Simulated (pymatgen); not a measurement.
# CuCO₃: X-ray and neutron lines compared

CuCO₃ in the monoclinic space group Cm; a = 7.933 Å, b = 4.821 Å, c = 3.092 Å and β = 99.0° (computed by DFT). Both patterns were computed from this one structure by kinematic theory, for Cu Kα₁ radiation (1.5406 Å) and neutrons of 1.1545 Å (nuclear scattering alone). The axis Q = 4π sin θ/λ doesn’t depend on the wavelength, so lines of the same planes stand at the same place.

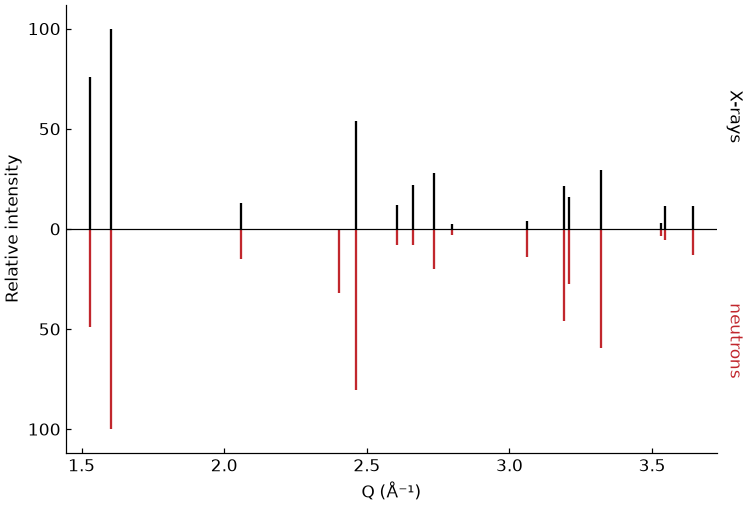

(200), at d = 3.918 Å, is the strongest line with both in the range shown. (021) goes from 30 % with X-rays to 60 % with neutrons. (110) goes from 76 % with X-rays to 49 % with neutrons. X-rays scatter from electrons, so Cu with 29 of them outweighs C with 6, and the atoms' scattering falls off towards high Q. Neutrons scatter from nuclei, without such a fall-off, and with scattering lengths that have nothing to do with the number of electrons: 7.7 fm for Cu, 5.8 fm for O and 6.6 fm for C. The X-ray pattern was computed with B factors of 0.4 to 0.7 Å², the neutron pattern with the atoms at rest. Both patterns are scaled to their strongest line in the range shown; lines under about 1 % are missing. The structure is taken as given: this run doesn't tell whether it is the form that the compound takes at room conditions.

Run times and hardware (pymatgen, CuCO3), all on 1 thread of Arm Neoverse V1, shared host:

| run | wall time |
| --- | --- |
| X-ray powder pattern | 1.5 s |
| neutron powder pattern | 1.6 s |
